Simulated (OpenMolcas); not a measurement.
# Yb³⁺ among point charges: CASSCF levels and susceptibility

Aim: the splitting of the states of Yb³⁺ in the field of 8 point charges, its lowest levels with spin-orbit coupling and its magnetic susceptibility.

Program: OpenMolcas 26.06. Level of theory: state-averaged CASSCF, spin-orbit coupling by RASSI with atomic mean-field integrals. These are calculated values, not measurements, unless marked.

## 1. What is computed

- Species: Yb³⁺ (ytterbium, Z = 70, 67 electrons)
- Basis: ANO-RCC-VDZP [7s6p4d2f1g], 68 functions
- Scalar Hamiltonian: DKH2, point nucleus
- Inactive shells: 1s 2s 2p 3s 3p 3d 4s 4p 4d 5s 5p
- Active space: 13 electrons in 7 orbitals (4f)
- Some configurations of this space: 4f13
- Orbitals: optimised for the highest spin of each parity, averaged over all roots

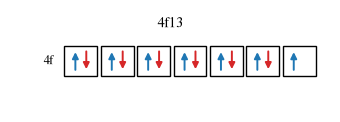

Occupation of the outer shells (arrows by Hund's rule).

The ion sits among 8 point charges of -1 e arranged as a square antiprism (D4d), 2.79 Å from the ion, with a polar angle of 51.0° against the regular 57.3°.

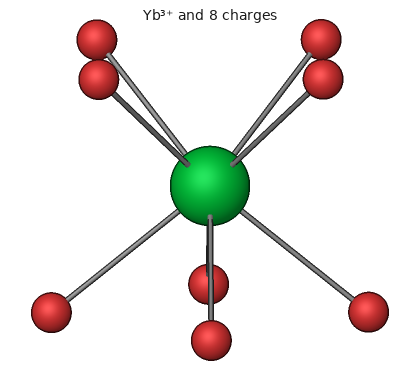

The ion and the point charges (red).

The work runs as a chain of OpenMolcas steps in one folder; each step below is one input file. Labels, J, g values, rates, χT and fits are worked out afterwards by a script from the matrices that RASSI stores.

## 2. One- and two-electron integrals

File a.inp:

```
&GATEWAY
Coord
1

Yb 0.0 0.0 0.0
Basis=ANO-RCC-VDZP
Group=NoSym
NoMove
AngMom=0.0 0.0 0.0
AMFI
XField
8 Angstrom 0
2.003105 0.829713 1.755917 -1.000000
-0.829713 2.003105 1.755917 -1.000000
-2.003105 -0.829713 1.755917 -1.000000
0.829713 -2.003105 1.755917 -1.000000
2.003105 -0.829713 -1.755917 -1.000000
0.829713 2.003105 -1.755917 -1.000000
-2.003105 0.829713 -1.755917 -1.000000
-0.829713 -2.003105 -1.755917 -1.000000
&SEWARD
```

Command:

```sh
OMP_NUM_THREADS=1 MOLCAS_MEM=2252 MOLCAS_PROJECT=a pymolcas a.inp > a.log
```

Log:

```text
Basis set label: YB.ANO-RCC...7S6P4D2F1G.

      Electronic valence basis set:
      ------------------
      Associated Effective Charge  70.000000 au
      Associated Actual Charge     70.000000 au
      Nuclear Model: Point charge

      Shell  nPrim  nBasis  Cartesian Spherical Contaminant
         s      25       7        X
         p      22       6        X
         d      15       4                 X
         f      11       2                 X
         g       4       1                 X
                  Relativistic Douglas-Kroll-Hess integrals:
                    - DKH order of Hamiltonian: 2
                    - DKH order of Properties : 0
                  Atomic mean-field integrals
```

## 3. CASSCF: doublets, 7 roots

File a.inp:

```
&RASSCF
FileOrb=start.orb
Symmetry=1
Spin=2
nActEl=13 0 0
Inactive=27
Ras2=7
CIRoot=7 7 1
SDav=7
CIMx=300
Iter=120 100
PrWF=0.3
OrbListing=Nothing
MaxOrb=0
>>> COPY $Project.JobIph JOB001
```

start.orb holds the contracted functions of the basis, ordered by shell, or the orbitals of the step before.

Log, cut to the lines that bear on the results:

```text
[...]
      Number of active orbitals                  7
[...]
      Spin quantum number                      0.5
[...]
      Active orbitals                            7
[...]
      Number of CSFs                             7
      Number of root(s) required                 7
[...]
      Convergence after 27 iterations
[...]
      Natural orbitals and occupation numbers for root  1
      sym 1:   2.000000   2.000000   2.000000   1.000000   2.000000   2.000000   2.000000
      Natural orbitals and occupation numbers for root  2
      sym 1:   2.000000   2.000000   1.000000   2.000000   2.000000   2.000000   2.000000
      Natural orbitals and occupation numbers for root  3
      sym 1:   2.000000   2.000000   2.000000   2.000000   1.000000   2.000000   2.000000
::    RASSCF root number  1 Total energy: -14049.58386720
::    RASSCF root number  2 Total energy: -14049.58384240
::    RASSCF root number  3 Total energy: -14049.58384240
::    RASSCF root number  4 Total energy: -14049.58358704
::    RASSCF root number  5 Total energy: -14049.58358704
::    RASSCF root number  6 Total energy: -14049.58227423
::    RASSCF root number  7 Total energy: -14049.58227423
```

## 4. State interaction with spin-orbit coupling

File a.inp:

```
&RASSI
NrOfJobIphs=1 7
1 2 3 4 5 6 7
IphNames
JOB001
EJob
SpinOrbit
DIPRint=1.0
SOCoupling=1000.0
Subsets=2
Property=9
'ANGMOM' 1 'ANGMOM' 2 'ANGMOM' 3 'MLTPL  1' 1 'MLTPL  1' 2 'MLTPL  1' 3
'AMFI' 1 'AMFI' 2 'AMFI' 3
SOProperty=3
'ANGMOM' 1 'ANGMOM' 2 'ANGMOM' 3
```

Command:

```sh
OMP_NUM_THREADS=1 MOLCAS_MEM=2252 MOLCAS_PROJECT=a pymolcas a.inp > a.log
```

Log, cut to the lines that bear on the results:

```text
SPIN-FREE ENERGIES:
  (Shifted by EMIN (a.u.) =     -14049.5838672020)
 SF State       Relative EMIN(au)   Rel lowest level(eV)    D:o, cm**(-1)      L_eff
     1             0.0000000000        0.0000000000              0.0000         3.0
     2             0.0000248059        0.0006750034              5.4443         3.0
     3             0.0000248059        0.0006750034              5.4443         3.0
     4             0.0002801595        0.0076235281             61.4879         3.0
     5             0.0002801595        0.0076235281             61.4879         3.0
     6             0.0015929756        0.0433470744            349.6177         3.0
     7             0.0015929756        0.0433470744            349.6177         3.0
     Dipole printing threshold changed to   1.00000000E+00
[...]
Eigenvalues of complex Hamiltonian:
   -----------------------------------
  (Shifted by EMIN (a.u.) =     -14049.5838672020)
 SO State       Relative EMIN(au)   Rel lowest level(eV)    D:o, cm**(-1)     J-value
     1            -0.0205666744        0.0000000000              0.0000         3.5
     2            -0.0205666744        0.0000000000              0.0000         3.5
     3            -0.0204813061        0.0023229877             18.7362         3.2
     4            -0.0204813061        0.0023229877             18.7362         3.2
     5            -0.0201108116        0.0124046584            100.0503         2.6
     6            -0.0201108116        0.0124046584            100.0503         2.6
     7            -0.0189540066        0.0438829246            353.9397         1.4
     8            -0.0189540066        0.0438829246            353.9397         1.4
     9             0.0274514879        1.3066407599          10538.7685         2.5
    10             0.0274514879        1.3066407599          10538.7685         2.5
    11             0.0276454531        1.3119188210          10581.3389         2.1
[...]
```

Time for these steps: 8.1 s (1 thread, shared host).

States without spin-orbit coupling:

```tsv
state	degeneracy	E (cm-1)	free-ion L (%)
doublet	1	0	F (100)
doublet	2	5	F (100)
doublet	2	61	F (100)
doublet	2	350	F (100)
```

With spin-orbit coupling:

```tsv
E (cm-1)	Degeneracy	2S+1	J	abs mJ (%)	g
0.0	2	2	3.50	1/2 (100)	1.14 4.57 4.57
18.7	2	2	3.50	3/2 (100)	0.00 0.00 3.43
100.1	2	2	3.50	5/2 (100)	0.00 0.00 5.73
353.9	2	2	3.50	7/2 (100)	0.00 0.00 8.00
10539	2	2	2.50	1/2 (100)	0.86 2.57 2.57
10581	2	2	2.50	3/2 (100)	0.00 0.00 2.57
10837	2	2	2.50	5/2 (100)	0.00 0.00 4.27
```

Principal g values are given for doublets only; a zero marks a field direction without first-order Zeeman splitting.

Powder χT (cm³ K/mol): 1.53 at 2 K, 1.80 at 5 K, 2.09 at 10 K, 2.28 at 20 K, 2.42 at 50 K, 2.49 at 100 K, 2.52 at 150 K, 2.53 at 200 K, 2.54 at 250 K, 2.55 at 300 K.

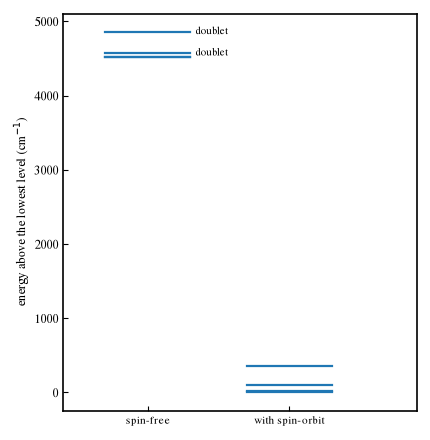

The states in the field without (left) and with (right) spin-orbit coupling.

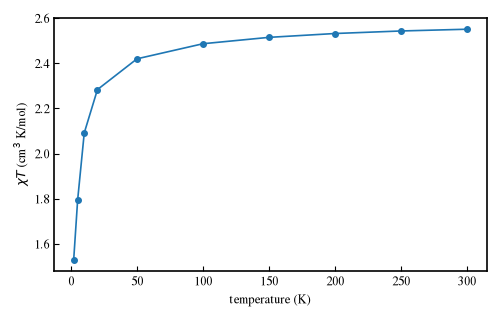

χT against temperature.

Stevens parameters of the J = 7/2 multiplet, 354 cm⁻¹ wide (cm⁻¹): B20 = 1.001e+01, B40 = 6.064e-02, B60 = 1.342e-04.

## 5. Summary of results

```
                                            quantity                                value
                                              method                               CASSCF
                              spin-free ground state  doublet, 1-fold in its orbital part
first state of the same spin within the active space                 doublet at 5.44 cm⁻¹
                                        lowest level         2-fold, g = 1.14, 4.57, 4.57
                                          next level                            18.7 cm⁻¹
                                         χT at 300 K                       2.55 cm³ K/mol
                           effective moment at 300 K                              4.52 μB
```

**Reading.** The spin-free ground state (doublet) comes to 100 % from free-ion F terms and keeps the highest spin of the shell. Point charges carry no covalency, so the field is a model and not that of real ligands.

The OpenMolcas run behind this took 8.1 s (wall time) on one thread (processor not recorded).
